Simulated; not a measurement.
## EuGe₂: geometry relaxation (part 1 of 2)

EuGe₂ (P-3m1, 3 atoms in the cell), computed with DFT PBE+U, scalar-relativistic, plane waves, PAW, Ueff = 6 eV on Eu f, spin-polarised.

The structure derives from a Materials Project entry. Figures and captions count atoms from 1; the log counts them from 0 in places.

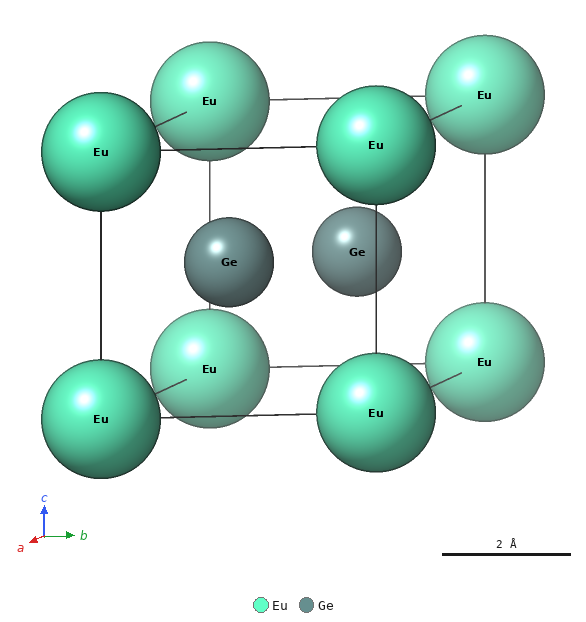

The input geometry (spheres-only view of the cell of the calculation, seen slightly off an axis).

The input
```yaml
crystal:
  lattice:
    - [4.3582520061, 0.0, 0.0]
    - [-2.179126003, 3.7743569534, 0.0]
    - [0.0, 0.0, 4.2906274502]
  atoms:
    - { symbol: Eu, position: [0.0, 0.0, 0.0], spin: 7.6 }
    - { symbol: Ge, position: [0.6666666667, 0.3333333333, 0.51573293] }
    - { symbol: Ge, position: [0.3333333333, 0.6666666667, 0.48426707] }
basis:
  ecutwfc: 420
  ecutrho_ratio: 4
kpoints:
  mp_grid: { grid: [6, 6, 6] }
hamiltonian:
  xc: pbe
  hubbard: { sites: [{ species: Eu, l: f, u_eff: 6.0 }] }
scf:
  occupations: { method: gaussian, width: 0.05 }
  lower_state_search: "off"
output:
  forces: true
  stress: true
  eigenvalues: true
  populations: true
magnetization:
  spin_polarized: true
relax:
  f_tol: 0.015
  max_steps: 40
  cell: { stress_tol: 0.15, fix: [volume] }
checkpoint:
  read: start.run
  write: ck
  compress: false
  write_wavefunctions: false
  write_every: 100000
```

Run as:
```bash
dft run input.yaml --threads 4 --pin off --max-ram 6144MiB --backend cpu --events-out ev --progress --plain --runs-dir out
```

The program's output
```
Warning: checkpoint.read: spin seed differs: saved bffee7f78164…, current 482fb4b111d8…; the loaded state replaces the seed-built initial guess (but the starting_ns of a DFT+U solve that opens without the state's occupation matrices), so the run may converge into the producing seed's basin, or, where the symmetry group that follows from this deck's starting moments and starting_ns does not hold the saved magnetisation, lose that magnetisation at its first build. Where atoms have moved since the state was saved, this difference can also decide whether moments are moved with them. A self-consistent run of this deck without the state starts from its starting moments and, under a DFT+U term, its starting_ns
Eu: projections on atomic orbitals take those of the free atom [Kr 4d10] 4f7 5s2 5p6 5d0 6s2, of charge +0.00 (hamiltonian.pseudopotentials.projection_atoms); the dataset's partial waves leave at most 1.0e-3 of an orbital's norm unspanned inside its sphere
Ge: projections on atomic orbitals take those of the free atom [Ar] 3d10 4s2 4p2, of charge +0.00 (hamiltonian.pseudopotentials.projection_atoms); the dataset's partial waves leave at most 1.2e-6 of an orbital's norm unspanned inside its sphere
Engine: dft, aarch64-unknown-linux-gnu
Pseudopotentials: kind: paw
Pseudopotential: Eu, paw, valence charge 17, recommended cutoff 420 eV (normal), Eu.paw
Pseudopotential: Ge, paw, valence charge 14, recommended cutoff 420 eV (normal), Ge.paw
Functional definition: PBE
  parameter kappa = 0.804
  parameter beta = 0.06672455060314922
  exchange = pbe_x(kappa = kappa, mu = beta*pi^2/3)
  correlation = pbe_c(beta = beta)
Crystal: 3 atoms, lattice volume = 70.579 Å³
Basis set: ecut = 420 eV, 1377 PW (Γ), exchange–correlation on 60×60×60 points (8 copies of the dense FFT grid, shifted against one another)
Bands: 32, of which v1, the nominal top of the filled ones, is band 23 counted from 1 (22 counted from 0)
Symmetry: 12 space group operations
Space group: P-3m1 (ITA 164), of the structure as read, at distance tolerance 4.1e-5 Å
Magnetic group: BNS 164.85 (UNI 1315), of the structure as read, at distance tolerance 4.1e-5 Å
k-points: 34 of 216
Non-local potential: Eu, projectors of the file, l = 0: 3, l = 1: 2, l = 2: 2, l = 3: 3
Non-local potential: Ge, projectors of the file, l = 0: 2, l = 1: 2, l = 2: 3, l = 3: 1
PAW form: soft (Blöchl's): semilocal exchange-correlation on the pseudo side does not see the compensation charge
PAW one-centre angular grid: Eu, 590 points (default); XC on 64 Gauss nodes
PAW one-centre angular grid: Ge, 590 points (default); XC on 64 Gauss nodes
Initial density: read from a saved state, or passed on in memory by an earlier SCF of this step, an earlier step, the calling program or the single point that the run made first
Stability of the state it starts from, as read at its close in the collinear treatment: not read negative (Ritz values of 1 − χ₀K, real part plus size of imaginary part, from 0.97 to 1.1, by its mixing steps under the symmetry group of the SCF that read it); nothing settles its magnetic order
Starting moments: Σ|m| = 7.6 μB on 1 of 3 sites; this step starts from the density that it was given
Initial wavefunctions: pseudopotential atomic-orbital guess
Functional: x = pbe(κ = 0.804, μ = 0.2195149727645171), c = pbe(β = 0.06672455060314922)
iter 1 solved again at ethr=3.84e-8 eV; its pass at ethr=3.10e-3 eV (dr2=1.73e-5 eV) is discarded
SCF iter   1: F=—  HF=-17357.610133 eV  |F-HF|=—  |Δ(HF+E_count)|=         —  Δρ=5.02e-6 (↑5.02e-6 ↓3.67e-6)  dr2=3.61e-8  dr2_m=3.40e-9  M=7.074 μB ∫|m|=7.143 μB  β_m=0.30  ethr=3.84e-8  ⟨swp⟩=3.7  Hψ=16374  notcnv=0
preconditioner: auto → Kerker (q_TF=auto, 2.531 Å⁻¹)  [metal: Δε(μ)=0.046 eV  Ē_g=20.474 eV  σ=0.050 eV  W_gap=0.44  n_scr=20 (ndim 8)  ℏωp=29.0 eV  f_vac=0.000  D(μ)=1.54/eV (n_scr^D=8)]
spin=Collinear: Kerker preconditioning applied to the charge; magnetization (m = ρ↑ − ρ↓) channel mixes plain (no charge-response kernel on spin).
SCF iter   2: F=-17357.610133 eV  HF=-17357.610133 eV  |F-HF|=1.82e-8  |Δ(HF+E_count)|=   1.10e-8  Δρ=3.41e-6 (↑3.41e-6 ↓2.95e-6)  dr2=2.36e-8  dr2_m=1.19e-9  M=7.074 μB ∫|m|=7.143 μB  ethr=8.02e-11  ⟨swp⟩=7.2  Hψ=9360  notcnv=0
SCF 1 converged in 2 iterations: F = -17357.610133 eV  dr2 = 2.36e-8
  greatest PAW one-centre occupation: 1.000 electrons in one spin orbital (limit 2), on the Eu atom at site 0 (counted from 0), in its partial waves of l = 0
relax step   1: F+E_penalty+E_count = -17357.61013265 eV  Δ(F+E_penalty+E_count) = +0.000e0 eV  max|allowed force component| = 7.374e-3 eV/Å  Δτ_max = 0.0000 Å  P = +2.987 GPa  Ω = 70.579 Å³  fix = [volume]  reactions: volume +2.987 GPa  (2 SCF iters, dr2 threshold 1.00e-7 eV, accepted)
Basis set: ecut = 420 eV, 1353 PW (Γ), exchange–correlation on 60×60×60 points (8 copies of the dense FFT grid, shifted against one another)
Initial density: handed on by an earlier stage of this run
Initial wavefunctions: those handed on with the density
iter 1 solved again at ethr=1.35e-8 eV; its pass at ethr=3.10e-3 eV (dr2=6.06e-6 eV) is discarded
SCF iter   1: F=—  HF=-17357.610184 eV  |F-HF|=—  |Δ(HF+E_count)|=         —  Δρ=2.11e-4 (↑2.11e-4 ↓1.89e-4)  dr2=4.92e-6  dr2_m=2.45e-5  M=7.069 μB ∫|m|=7.142 μB  β_m=0.30  ethr=1.35e-8  ⟨swp⟩=3.1  Hψ=12688  notcnv=0
preconditioner: auto → Kerker (q_TF=auto, 2.531 Å⁻¹)  [metal: Δε(μ)=0.039 eV  Ē_g=20.475 eV  σ=0.050 eV  W_gap=0.39  n_scr=20 (ndim 8)  ℏωp=29.0 eV  f_vac=0.000  D(μ)=1.60/eV (n_scr^D=8)]
spin=Collinear: Kerker preconditioning applied to the charge; magnetization (m = ρ↑ − ρ↓) channel mixes plain (no charge-response kernel on spin).
SCF iter   2: F=—  HF=-17357.610196 eV  |F-HF|=—  |Δ(HF+E_count)|=   1.21e-5  Δρ=1.52e-4 (↑1.52e-4 ↓1.39e-4)  dr2=3.10e-6  dr2_m=1.29e-5  M=7.069 μB ∫|m|=7.142 μB  β_m=0.65  ethr=1.09e-8  ⟨swp⟩=2.0  Hψ=2948  notcnv=0
SCF iter   3: F=—  HF=-17357.610205 eV  |F-HF|=—  |Δ(HF+E_count)|=   8.90e-6  Δρ=7.88e-6 (↑7.50e-6 ↓7.88e-6)  dr2=1.67e-7  dr2_m=9.76e-9  M=7.068 μB ∫|m|=7.141 μB  β_m=0.82  ethr=6.89e-9  ⟨swp⟩=2.0  Hψ=3714  notcnv=0
SCF iter   4: F=—  HF=-17357.610205 eV  |F-HF|=—  |Δ(HF+E_count)|=   2.39e-8  Δρ=3.01e-6 (↑3.01e-6 ↓2.76e-6)  dr2=2.40e-8  dr2_m=1.10e-9  M=7.068 μB ∫|m|=7.141 μB  β_m=0.91  ethr=3.70e-10  ⟨swp⟩=2.4  Hψ=3322  notcnv=0
SCF iter   5: F=—  HF=-17357.610205 eV  |F-HF|=—  |Δ(HF+E_count)|=   5.57e-9  Δρ=1.67e-6 (↑1.67e-6 ↓1.19e-6)  dr2=4.76e-9  dr2_m=2.44e-10  M=7.068 μB ∫|m|=7.141 μB  β_m=0.73  ethr=5.32e-11  ⟨swp⟩=2.0  Hψ=3646  notcnv=0
SCF iter   6: F=—  HF=-17357.610205 eV  |F-HF|=—  |Δ(HF+E_count)|=   4.44e-9  Δρ=5.06e-7 (↑5.06e-7 ↓3.67e-7)  dr2=4.09e-10  dr2_m=3.52e-11  M=7.068 μB ∫|m|=7.141 μB  β_m=0.80  ethr=1.06e-11  ⟨swp⟩=2.0  Hψ=3648  notcnv=0
SCF iter   7: F=-17357.610205 eV  HF=-17357.610205 eV  |F-HF|=1.86e-10  |Δ(HF+E_count)|=  1.86e-10  Δρ=4.56e-7 (↑4.56e-7 ↓1.59e-7)  dr2=1.68e-10  dr2_m=3.15e-11  M=7.068 μB ∫|m|=7.141 μB  ethr=1.00e-12  ⟨swp⟩=4.7  Hψ=7558  notcnv=0
SCF 2 converged in 7 iterations: F = -17357.610205 eV  dr2 = 1.68e-10
[... from here on the iterations of each SCF are left out, up to the last one ...]
relax step   2: F+E_penalty+E_count = -17357.61020505 eV  Δ(F+E_penalty+E_count) = -7.240e-5 eV  max|allowed force component| = 9.248e-3 eV/Å  Δτ_max = 0.0016 Å  P = +3.010 GPa  Ω = 70.579 Å³  energy of the carried Pulay correction = -7.693e-7 eV  fix = [volume]  reactions: volume +3.010 GPa  (7 SCF iters, accepted)
Basis set: ecut = 420 eV, 1365 PW (Γ), exchange–correlation on 60×60×60 points (8 copies of the dense FFT grid, shifted against one another)
preconditioner: auto → Kerker (q_TF=auto, 2.531 Å⁻¹)  [metal: Δε(μ)=0.020 eV  Ē_g=20.473 eV  σ=0.050 eV  W_gap=0.22  n_scr=20 (ndim 8)  ℏωp=29.0 eV  f_vac=0.000  D(μ)=1.66/eV (n_scr^D=8)]
spin=Collinear: Kerker preconditioning applied to the charge; magnetization (m = ρ↑ − ρ↓) channel mixes plain (no charge-response kernel on spin).
SCF 3 converged in 10 iterations: F = -17357.610941 eV  dr2 = 9.92e-12
relax step   3: F+E_penalty+E_count = -17357.61094059 eV  Δ(F+E_penalty+E_count) = -7.355e-4 eV  max|allowed force component| = 2.377e-2 eV/Å  Δτ_max = 0.0224 Å  P = +3.067 GPa  Ω = 70.579 Å³  energy of the carried Pulay correction = -4.056e-6 eV  fix = [volume]  reactions: volume +3.067 GPa  (10 SCF iters, accepted)
preconditioner: auto → Kerker (q_TF=auto, 2.531 Å⁻¹)  [metal: Δε(μ)=0.032 eV  Ē_g=20.468 eV  σ=0.050 eV  W_gap=0.34  n_scr=20 (ndim 8)  ℏωp=29.0 eV  f_vac=0.000  D(μ)=1.72/eV (n_scr^D=8)]
spin=Collinear: Kerker preconditioning applied to the charge; magnetization (m = ρ↑ − ρ↓) channel mixes plain (no charge-response kernel on spin).
SCF 4 converged in 7 iterations: F = -17357.615406 eV  dr2 = 3.49e-8
relax step   4: F+E_penalty+E_count = -17357.61540581 eV  Δ(F+E_penalty+E_count) = -4.465e-3 eV  max|allowed force component| = 7.154e-2 eV/Å  Δτ_max = 0.0525 Å  P = +3.010 GPa  Ω = 70.579 Å³  energy of the carried Pulay correction = -1.009e-5 eV  fix = [volume]  reactions: volume +3.010 GPa  (7 SCF iters, dr2 threshold 3.53e-8 eV, accepted)
Basis set: ecut = 420 eV, 1389 PW (Γ), exchange–correlation on 60×60×60 points (8 copies of the dense FFT grid, shifted against one another)
preconditioner: auto → Kerker (q_TF=auto, 2.531 Å⁻¹)  [metal: Δε(μ)=0.029 eV  Ē_g=20.450 eV  σ=0.050 eV  W_gap=0.31  n_scr=20 (ndim 8)  ℏωp=29.0 eV  f_vac=0.000  D(μ)=1.59/eV (n_scr^D=8)]
spin=Collinear: Kerker preconditioning applied to the charge; magnetization (m = ρ↑ − ρ↓) channel mixes plain (no charge-response kernel on spin).
SCF 5 converged in 7 iterations: F = -17357.646596 eV  dr2 = 2.43e-7
relax step   5: F+E_penalty+E_count = -17357.64659605 eV  Δ(F+E_penalty+E_count) = -3.119e-2 eV  max|allowed force component| = 2.005e-1 eV/Å  Δτ_max = 0.1006 Å  P = +2.637 GPa  Ω = 70.579 Å³  energy of the carried Pulay correction = -2.255e-5 eV  fix = [volume]  reactions: volume +2.637 GPa  (7 SCF iters, dr2 threshold 3.00e-7 eV, accepted)
preconditioner: auto → Kerker (q_TF=auto, 2.531 Å⁻¹)  [metal: Δε(μ)=0.061 eV  Ē_g=20.363 eV  σ=0.050 eV  W_gap=0.47  n_scr=20 (ndim 8)  ℏωp=29.0 eV  f_vac=0.000  D(μ)=0.61/eV (n_scr^D=0)]
spin=Collinear: Kerker preconditioning applied to the charge; magnetization (m = ρ↑ − ρ↓) channel mixes plain (no charge-response kernel on spin).
SCF 6 converged in 9 iterations: F = -17357.769899 eV  dr2 = 1.96e-7
relax step   6: F+E_penalty+E_count = -17357.76989938 eV  Δ(F+E_penalty+E_count) = -1.233e-1 eV  max|allowed force component| = 2.129e-1 eV/Å  Δτ_max = 0.1952 Å  P = +2.532 GPa  Ω = 70.579 Å³  energy of the carried Pulay correction = -5.755e-5 eV  fix = [volume]  reactions: volume +2.532 GPa  (9 SCF iters, dr2 threshold 3.00e-7 eV, accepted)
preconditioner: auto → Kerker (q_TF=auto, 2.531 Å⁻¹)  [metal: Δε(μ)=0.023 eV  Ē_g=20.449 eV  σ=0.050 eV  W_gap=0.25  n_scr=20 (ndim 8)  ℏωp=29.0 eV  f_vac=0.000  D(μ)=1.03/eV (n_scr^D=2)]
spin=Collinear: Kerker preconditioning applied to the charge; magnetization (m = ρ↑ − ρ↓) channel mixes plain (no charge-response kernel on spin).
SCF 7 converged in 7 iterations: F = -17357.776109 eV  dr2 = 2.76e-7
relax step   7: F+E_penalty+E_count = -17357.77610877 eV  Δ(F+E_penalty+E_count) = -6.209e-3 eV  max|allowed force component| = 9.053e-2 eV/Å  Δτ_max = 0.0470 Å  P = +2.542 GPa  Ω = 70.579 Å³  energy of the carried Pulay correction = -5.959e-5 eV  fix = [volume]  reactions: volume +2.542 GPa  (7 SCF iters, dr2 threshold 3.00e-7 eV, accepted)
Basis set: ecut = 420 eV, 1349 PW (Γ), exchange–correlation on 60×60×60 points (8 copies of the dense FFT grid, shifted against one another)
preconditioner: auto → Resta (q_TF=auto, 2.531 Å⁻¹)  ε∞=3.0  [insulator: Δε(μ)=0.094 eV  Ē_g=20.416 eV  σ=0.050 eV  W_gap=0.78  n_scr=20 (ndim 8)  ℏωp=29.0 eV  f_vac=0.000  D(μ)=0.28/eV (n_scr^D=0)  ε∞_Penn≈3.0]
spin=Collinear: Resta preconditioning applied to the charge; magnetization (m = ρ↑ − ρ↓) channel mixes plain (no charge-response kernel on spin).
SCF 8 converged in 7 iterations: F = -17357.786731 eV  dr2 = 3.35e-8
relax step   8: F+E_penalty+E_count = -17357.78673141 eV  Δ(F+E_penalty+E_count) = -1.062e-2 eV  max|allowed force component| = 1.345e-1 eV/Å  Δτ_max = 0.0371 Å  P = +3.175 GPa  Ω = 70.579 Å³  energy of the carried Pulay correction = -9.139e-5 eV  fix = [volume]  reactions: volume +3.175 GPa  (7 SCF iters, dr2 threshold 3.00e-7 eV, accepted)
Basis set: ecut = 420 eV, 1347 PW (Γ), exchange–correlation on 60×60×60 points (8 copies of the dense FFT grid, shifted against one another)
preconditioner: auto → Resta (q_TF=auto, 2.531 Å⁻¹)  ε∞=3.0  [insulator: Δε(μ)=0.175 eV  Ē_g=20.407 eV  σ=0.050 eV  W_gap=0.57  n_scr=20 (ndim 8)  ℏωp=29.0 eV  f_vac=0.000  D(μ)=0.42/eV (n_scr^D=0)  ε∞_Penn≈3.0]
spin=Collinear: Resta preconditioning applied to the charge; magnetization (m = ρ↑ − ρ↓) channel mixes plain (no charge-response kernel on spin).
SCF 9 converged in 6 iterations: F = -17357.790636 eV  dr2 = 7.89e-8
relax step   9: F+E_penalty+E_count = -17357.79063553 eV  Δ(F+E_penalty+E_count) = -3.904e-3 eV  max|allowed force component| = 6.341e-2 eV/Å  Δτ_max = 0.0213 Å  P = +2.878 GPa  Ω = 70.579 Å³  energy of the carried Pulay correction = -7.775e-5 eV  fix = [volume]  reactions: volume +2.878 GPa  (6 SCF iters, dr2 threshold 3.00e-7 eV, accepted)
preconditioner: auto → Resta (q_TF=auto, 2.531 Å⁻¹)  ε∞=3.0  [insulator: Δε(μ)=0.197 eV  Ē_g=20.408 eV  σ=0.050 eV  W_gap=0.64  n_scr=20 (ndim 8)  ℏωp=29.0 eV  f_vac=0.000  D(μ)=0.53/eV (n_scr^D=0)  ε∞_Penn≈3.0]
spin=Collinear: Resta preconditioning applied to the charge; magnetization (m = ρ↑ − ρ↓) channel mixes plain (no charge-response kernel on spin).
SCF 10 converged in 4 iterations: F = -17357.791374 eV  dr2 = 2.14e-7
relax step  10: F+E_penalty+E_count = -17357.79137380 eV  Δ(F+E_penalty+E_count) = -7.383e-4 eV  max|allowed force component| = 1.736e-2 eV/Å  Δτ_max = 0.0088 Å  P = +2.971 GPa  Ω = 70.579 Å³  energy of the carried Pulay correction = -8.203e-5 eV  fix = [volume]  reactions: volume +2.971 GPa  (4 SCF iters, dr2 threshold 2.51e-7 eV, accepted)
preconditioner: auto → Resta (q_TF=auto, 2.531 Å⁻¹)  ε∞=3.0  [insulator: Δε(μ)=0.198 eV  Ē_g=20.409 eV  σ=0.050 eV  W_gap=0.63  n_scr=20 (ndim 8)  ℏωp=29.0 eV  f_vac=0.000  D(μ)=0.51/eV (n_scr^D=0)  ε∞_Penn≈3.0]
spin=Collinear: Resta preconditioning applied to the charge; magnetization (m = ρ↑ − ρ↓) channel mixes plain (no charge-response kernel on spin).
SCF 11 converged in 5 iterations: F = -17357.791434 eV  dr2 = 3.84e-9
relax step  11: F+E_penalty+E_count = -17357.79143365 eV  Δ(F+E_penalty+E_count) = -5.985e-5 eV  max|allowed force component| = 4.667e-4 eV/Å  Δτ_max = 0.0019 Å  P = +2.952 GPa  Ω = 70.579 Å³  energy of the carried Pulay correction = -8.120e-5 eV  fix = [volume]  reactions: volume +2.952 GPa  (5 SCF iters, dr2 threshold 1.88e-8 eV, accepted)
Basis set: ecut = 420 eV, 1347 PW (Γ), exchange–correlation on 60×60×64 points (8 copies of the dense FFT grid, shifted against one another)
Initial wavefunctions: pseudopotential atomic-orbital guess (no wavefunctions were taken with the density)
preconditioner: auto → Resta (q_TF=auto, 2.531 Å⁻¹)  ε∞=3.0  [insulator: Δε(μ)=0.197 eV  Ē_g=20.411 eV  σ=0.050 eV  W_gap=0.63  n_scr=20 (ndim 8)  ℏωp=29.0 eV  f_vac=0.000  D(μ)=0.51/eV (n_scr^D=0)  ε∞_Penn≈3.0]
spin=Collinear: Resta preconditioning applied to the charge; magnetization (m = ρ↑ − ρ↓) channel mixes plain (no charge-response kernel on spin).
SCF 12 converged in 8 iterations: F = -17357.793919 eV  dr2 = 2.65e-11
relax step  12: F+E_penalty+E_count = -17357.79391917 eV  Δ(F+E_penalty+E_count) = -2.486e-3 eV  max|allowed force component| = 8.199e-4 eV/Å  Δτ_max = 0.0000 Å  P = +3.035 GPa  Ω = 70.579 Å³  fix = [volume]  reactions: volume +3.035 GPa  stress off target by 1.57e-1 GPa on what of the cell is left free  SCF on the basis re-selected at this cell (its energy is not comparable with the rows above)  (8 SCF iters)
basis re-selected at this cell: Δ(F+E_penalty+E_count) = -2.486e-3 eV, ΔP = +0.083 GPa vs the last step (what re-selecting the basis moved, of the pressure what is left beyond the Pulay correction that the steps carried, after the strain that the cell walked since its last selection, with what the two solves' SCF thresholds leave and, on support functions, any second-order correction that the steps lacked; it is no measure of the basis error at this ecutwfc). The dense FFT grid was sized anew with the basis: this SCF ran on 30×30×32 points, the steps before it on 30×30×30, so part of this shift can come from that change (see relax.cell in the input reference). This SCF's stress stands 1.57e-1 GPa from its target on what of the cell is left free (relax.cell.stress_tol is 1.50e-1 GPa) and its largest allowed force component is 8.20e-4 eV/Å (relax.f_tol is 1.50e-2 eV/Å): not within both, so this SCF does not close the relaxation
Basis set: ecut = 420 eV, 1349 PW (Γ), exchange–correlation on 60×60×64 points (8 copies of the dense FFT grid, shifted against one another)
preconditioner: auto → Resta (q_TF=auto, 2.531 Å⁻¹)  ε∞=3.0  [insulator: Δε(μ)=0.198 eV  Ē_g=20.408 eV  σ=0.050 eV  W_gap=0.65  n_scr=20 (ndim 8)  ℏωp=29.0 eV  f_vac=0.000  D(μ)=0.53/eV (n_scr^D=0)  ε∞_Penn≈3.0]
spin=Collinear: Resta preconditioning applied to the charge; magnetization (m = ρ↑ − ρ↓) channel mixes plain (no charge-response kernel on spin).
SCF 13 converged in 4 iterations: F = -17357.794073 eV  dr2 = 5.12e-8
relax step  13: F+E_penalty+E_count = -17357.79407280 eV  Δ(F+E_penalty+E_count) = -1.536e-4 eV  max|allowed force component| = 3.153e-3 eV/Å  Δτ_max = 0.0004 Å  P = +3.086 GPa  Ω = 70.579 Å³  energy of the carried Pulay correction = -1.293e-6 eV  fix = [volume]  reactions: volume +3.086 GPa  (4 SCF iters, dr2 threshold 6.14e-8 eV, accepted)
Basis set: ecut = 420 eV, 1349 PW (Γ), exchange–correlation on 60×60×72 points (8 copies of the dense FFT grid, shifted against one another)
iter 1 solved again at ethr=3.81e-8 eV; its pass at ethr=3.10e-3 eV (dr2=1.72e-5 eV) is discarded
SCF iter   1: F=—  HF=-17357.794012 eV  |F-HF|=—  |Δ(HF+E_count)|=         —  Δρ=4.15e-5 (↑4.13e-5 ↓4.15e-5)  dr2=1.51e-7  dr2_m=5.42e-9  M=7.008 μB ∫|m|=7.157 μB  β_m=0.30  ethr=3.81e-8  ⟨swp⟩=3.9  Hψ=16268  notcnv=0
preconditioner: auto → Resta (q_TF=auto, 2.531 Å⁻¹)  ε∞=3.0  [insulator: Δε(μ)=0.198 eV  Ē_g=20.406 eV  σ=0.050 eV  W_gap=0.66  n_scr=20 (ndim 8)  ℏωp=29.0 eV  f_vac=0.000  D(μ)=0.54/eV (n_scr^D=0)  ε∞_Penn≈3.0]
spin=Collinear: Resta preconditioning applied to the charge; magnetization (m = ρ↑ − ρ↓) channel mixes plain (no charge-response kernel on spin).
SCF iter   2: F=—  HF=-17357.794036 eV  |F-HF|=—  |Δ(HF+E_count)|=   2.40e-5  Δρ=2.92e-5 (↑2.90e-5 ↓2.92e-5)  dr2=7.29e-8  dr2_m=3.32e-9  M=7.008 μB ∫|m|=7.157 μB  β_m=0.58  ethr=3.35e-10  ⟨swp⟩=2.4  Hψ=3435  notcnv=0
SCF iter   3: F=—  HF=-17357.794058 eV  |F-HF|=—  |Δ(HF+E_count)|=   2.21e-5  Δρ=4.97e-6 (↑4.97e-6 ↓4.85e-6)  dr2=6.68e-9  dr2_m=6.99e-10  M=7.008 μB ∫|m|=7.157 μB  β_m=0.54  ethr=1.62e-10  ⟨swp⟩=2.0  Hψ=2740  notcnv=0
SCF iter   4: F=—  HF=-17357.794058 eV  |F-HF|=—  |Δ(HF+E_count)|=   5.72e-7  Δρ=8.67e-7 (↑8.67e-7 ↓8.54e-7)  dr2=8.20e-10  dr2_m=7.85e-11  M=7.008 μB ∫|m|=7.157 μB  β_m=0.58  ethr=1.49e-11  ⟨swp⟩=2.2  Hψ=3706  notcnv=0
SCF iter   5: F=-17357.794058 eV  HF=-17357.794058 eV  |F-HF|=1.04e-8  |Δ(HF+E_count)|=  9.82e-11  Δρ=6.97e-7 (↑6.73e-7 ↓6.97e-7)  dr2=2.37e-10  dr2_m=2.26e-11  M=7.008 μB ∫|m|=7.157 μB  ethr=1.00e-12  ⟨swp⟩=5.1  Hψ=7932  notcnv=0
SCF 14 converged in 5 iterations: F = -17357.794058 eV  dr2 = 2.37e-10
relax step  14: F+E_penalty+E_count = -17357.79405835 eV  Δ(F+E_penalty+E_count) = +1.445e-5 eV  max|allowed force component| = 3.114e-3 eV/Å  Δτ_max = 0.0000 Å  P = +3.086 GPa  Ω = 70.579 Å³  fix = [volume]  reactions: volume +3.086 GPa  stress off target by 3.28e-2 GPa on what of the cell is left free  SCF on the basis re-selected at this cell (its energy is not comparable with the rows above)  (5 SCF iters)
```

The PBE+U fixed-volume relaxation behind this (3 atoms in its input) needed 44 s (wall time) on 4 threads of Arm Neoverse V1, with a peak memory of 0.56 GiB. The host was shared with other jobs. The program was a development build.
